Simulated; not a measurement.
# Bands, cutoff and cost in G0W0 for ZrO2 (P4_2/nmc), part 2 of 2

Aim: see how the G0W0 gap of ZrO2 (P4_2/nmc) on PBE moves with empty bands and screening cutoff, and what each rung costs.

G0W0 on PBE, plane waves, PAW. Known limits of the many-body steps: not at the basis limit; no spin-orbit coupling.

So far. Step 4 (674 empty bands, screening to 270 eV): Against the run with 6×6×4 mesh, 398 empty bands, screening to 190 eV, hard PAW files, the gap moves by +0.09 eV.

## (5) 1126 empty bands, screening to 380 eV

input.yaml reads:

```yaml
crystal:
  lattice:
    - [3.5961, 0.0, 0.0]
    - [0.0, 3.5961, 0.0]
    - [0.0, 0.0, 5.177]
  atoms:
    - { symbol: Zr, position: [0.0, 0.0, 0.0] }
    - { symbol: Zr, position: [0.5, 0.5, 0.5] }
    - { symbol: O, position: [0.0, 0.5, 0.203] }
    - { symbol: O, position: [0.0, 0.5, 0.703] }
    - { symbol: O, position: [0.5, 0.0, 0.297] }
    - { symbol: O, position: [0.5, 0.0, 0.797] }
kpoints:
  mp_grid: { grid: [6, 6, 4] }
hamiltonian:
  xc: pbe
  pseudopotentials: { kind: paw, source: dft }
scf:
  occupations: { method: fixed }
gw:
  n_empty_bands: 1126
  ecut_chi: 380
  qp_bands: [v2, c2]
  qp_kpoints: band_edges
  screening: { model: contour_deformation }
```

Launch:

```console
$ dft run input.yaml --threads 4 --pin off --max-ram 138240MiB --backend cuda --events-out ev --progress --plain --runs-dir out --devices 1 --max-vram 26GiB
```

Numbers of over 12 decimals in the logs are rounded to 6 here.

Output:

```text
GPUs: using 1 of 1 available (devices: 1).
[...]
GPU FFT provider: cuFFT
GPU libraries: cuBLAS 13.8.2, cuFFT 12.4.0, cuSOLVER 12.3.4
Crystal: 6 atoms, lattice volume = 66.949 Å³
Basis set: ecut = 930 eV, 4265 PW (Γ)
Bands: 30, of which v1, the nominal top of the filled ones, is band 24 counted from 1 (23 counted from 0)
Symmetry: 16 space group operations
[...]
k-points: 30 of 144
[...]
1    26     15.9930   -11.3517    -5.4459   -17.3966  0.7904    16.5959    16.5920  root
[...]
29    23     11.1903   -26.1806     3.8890   -21.2588  0.7549    10.1448    10.1575  root
    29    24     11.1903   -26.1806     3.8890   -21.2588  0.7549    10.1448    10.1575  root
    29    25     16.4009   -11.4214    -6.1155   -18.2799  0.7818    17.1512    17.1439  root
    29    26     16.4009   -11.4214    -6.1155   -18.2799  0.7818    17.1512    17.1439  root
[key lines of the parts left out:]
SCF converged after 8 iterations
Free energy (F): -10649.101812 eV
Fermi energy:    11.213042 eV
```

Elapsed: 6.4 min, on 1 × NVIDIA H100 80GB HBM3 (shared by 3 runs) with 4 threads of AMD EPYC 7R13 (Zen 3), shared host; peak memory 9.2 GiB; 13 min of CPU time.

Numbers from this step:

| Quantity | Value |
| --- | --- |
| bands summed | 1150 |
| RPA ε∞ on this mesh (eigenvalues) | 4.922, 5.482, 5.482 |
| plane waves in the screening matrix | 1109 |
| G0W0 gap on the mesh | 5.752 eV |
| k of the valence top | 0.1667, 0.1667, 0 |
| k of the conduction bottom | 0, 0, 0 |
| starting gap on the mesh | 4.027 eV |
| least direct G0W0 gap on the computed points | 5.853 eV |

Against the run with 6×6×4 mesh, 674 empty bands, screening to 270 eV, hard PAW files, the gap moves by +0.07 eV.

## (6) Changing the k mesh: 8×8×6 mesh, 175 empty bands, screening to 110 eV, hard PAW files

Only the mesh changes. It samples the long-range screening, which converges on its own terms. Bands and cutoff differ from the step before, so it is read against an earlier run that matches them.

input.yaml, as its differences from that of step 5:

```diff
@@ -13,3 +13,3 @@
 kpoints:
-  mp_grid: { grid: [6, 6, 4] }
+  mp_grid: { grid: [8, 8, 6] }
 hamiltonian:
@@ -20,4 +20,4 @@
 gw:
-  n_empty_bands: 1126
-  ecut_chi: 380
+  n_empty_bands: 175
+  ecut_chi: 110.0
   qp_bands: [v2, c2]
```

Output:

```text
GPUs: using 1 of 1 available (devices: 1).
[...]
GPU FFT provider: cuFFT
GPU libraries: cuBLAS 13.8.2, cuFFT 12.4.0, cuSOLVER 12.3.4
Crystal: 6 atoms, lattice volume = 66.949 Å³
Basis set: ecut = 930 eV, 4265 PW (Γ)
Bands: 30, of which v1, the nominal top of the filled ones, is band 24 counted from 1 (23 counted from 0)
Symmetry: 16 space group operations
[...]
k-points: 60 of 384
[...]
1    26     15.8722   -11.1837    -4.9788   -17.1471  0.7959    16.8674    16.8567  root
[...]
59    23     11.1902   -26.1716     4.5254   -21.2588  0.7630    10.8013    10.8029  root
    59    24     11.1902   -26.1716     4.5254   -21.2588  0.7630    10.8013    10.8029  root
    59    25     16.4009   -11.4248    -5.7089   -18.2799  0.7851    17.5652    17.5471  root
    59    26     16.4009   -11.4248    -5.7089   -18.2799  0.7851    17.5652    17.5471  root
[key lines of the parts left out:]
SCF converged after 8 iterations
Free energy (F): -10649.101903 eV
Fermi energy:    11.220765 eV
```

Elapsed: 3.2 min, on 1 × NVIDIA H100 80GB HBM3 (shared by 3 runs) with 4 threads; peak memory 2.4 GiB; 6.1 min of CPU time.

Numbers from this step:

* bands summed: 199
* RPA ε∞ on this mesh (eigenvalues): 4.960, 5.552, 5.552
* plane waves in the screening matrix: 173
* G0W0 gap on the mesh: 5.448 eV
* k of the valence top: 0.125, 0.25, 0
* k of the conduction bottom: 0, 0, 0
* starting gap on the mesh: 4.019 eV
* least direct G0W0 gap on the computed points: 5.569 eV

Against the run with 6×6×4 mesh, 175 empty bands, screening to 110 eV, hard PAW files, the gap moves by −0.009 eV. A band edge is found at another k point on this mesh.

## (7) Convergence and cost

Times are wall times on 1 × NVIDIA H100 80GB HBM3 (shared by 3 runs) with 4 threads of AMD EPYC 7R13 (Zen 3), shared host, good to a factor of about two.

| mesh | files | frequency | bands summed | cutoff (eV) | start (eV) | G0W0 (eV) | time | host memory (GiB) |
| --- | --- | --- | --- | --- | --- | --- | --- | --- |
| 6×6×4 | hard PAW | contour deformation | 199 | 110 | 4.027 | 5.457 | 40 s | 1.7 |
| 6×6×4 | hard PAW | contour deformation | 422 | 190 | 4.027 | 5.592 | 85 s | 2.7 |
| 6×6×4 | hard PAW | contour deformation | 698 | 270 | 4.027 | 5.683 | 2.5 min | 4.5 |
| 6×6×4 | hard PAW | contour deformation | 1150 | 380 | 4.027 | 5.752 | 6.4 min | 9.2 |
| 8×8×6 | hard PAW | contour deformation | 199 | 110 | 4.019 | 5.448 | 3.2 min | 2.4 |

The parts of the quasiparticle energy at the two band edges (eV; QP = start + Σx + Σc − Vxc):

| run | edge | start | Σx | Σc | Vxc | Z | QP |
| --- | --- | --- | --- | --- | --- | --- | --- |
| 199 bands | valence top | 11.19 | -26.18 | 4.53 | -21.26 | 0.76 | 10.80 |
| 199 bands | conduction bottom | 15.24 | -10.59 | -5.33 | -16.94 | 0.80 | 16.26 |
| 422 bands | valence top | 11.21 | -26.44 | 4.37 | -21.34 | 0.76 | 10.48 |
| 422 bands | conduction bottom | 15.24 | -10.59 | -5.52 | -16.94 | 0.80 | 16.07 |
| 698 bands | valence top | 11.21 | -26.44 | 4.18 | -21.34 | 0.75 | 10.30 |
| 698 bands | conduction bottom | 15.24 | -10.59 | -5.61 | -16.94 | 0.80 | 15.98 |
| 1150 bands | valence top | 11.21 | -26.44 | 4.05 | -21.34 | 0.75 | 10.16 |
| 1150 bands | conduction bottom | 15.24 | -10.59 | -5.68 | -16.94 | 0.80 | 15.91 |

 Where G0W0 reorders the edges (199 bands), the two states listed lie further apart at the start than the starting gap.

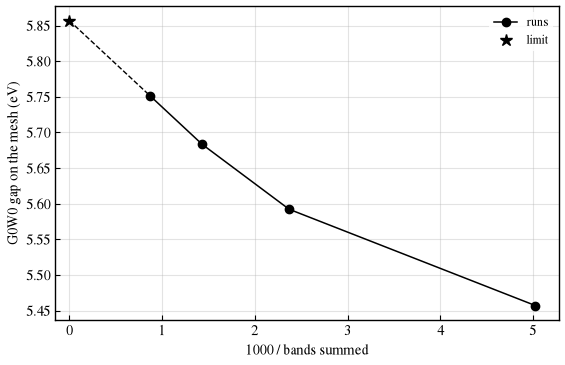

The gap against one over the number of bands; the dashed line carries the two highest rungs to the limit.

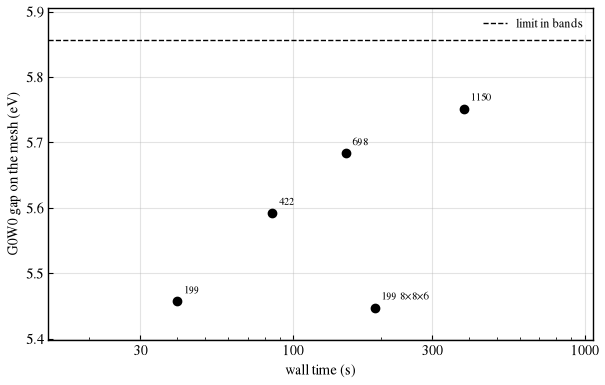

Result against wall time.

## (8) Outcome

```yaml
199_bands_110_ev: 5.457 eV
422_bands_190_ev: 5.592 eV
698_bands_270_ev: 5.683 eV
1150_bands_380_ev: 5.752 eV
estimated_limit_in_bands_and_cutoff: 5.86 eV
mesh_and_start: 6×6×4, PBE
```

A line in one over the bands through the two highest rungs gives 5.86 eV, +0.11 eV from the top rung; the pair below gives 5.82 eV, so the estimate is still climbing. The rungs stand 0.40 eV (199 bands), 0.26 eV (422 bands), 0.17 eV (698 bands) and 0.11 eV (1150 bands) from it. From 199 to 1150 bands the gap moves by +0.29 eV while the time grows 9.6-fold. On the 8×8×6 mesh in place of 6×6×4 the gap differs by −0.01 eV, of which −0.01 eV is already in the start. Gaps are over the mesh's points; an edge off the mesh would be missed. The many-body steps are scalar-relativistic: spin-orbit coupling is not in them.

[Paths, hosts, dates, memory and timing lines, banners, echoed tables and standing remarks are left out of the program output.]

[Logs are printed without paths, hosts, clocks, repeated set-up lines and the standing remarks that a program may print on its own settings, such as how far it seeks lower states.]

[Runs of the session that timed out or met a known fault of the program may be left out.]

[Cells called generated may have been cut or substituted from an entry of the Crystallography Open Database or the Materials Project.]

[Hosts, paths, dates, database ids (printed as entryN), source tags and the programs' standing remarks are cut or masked in the printed files.]
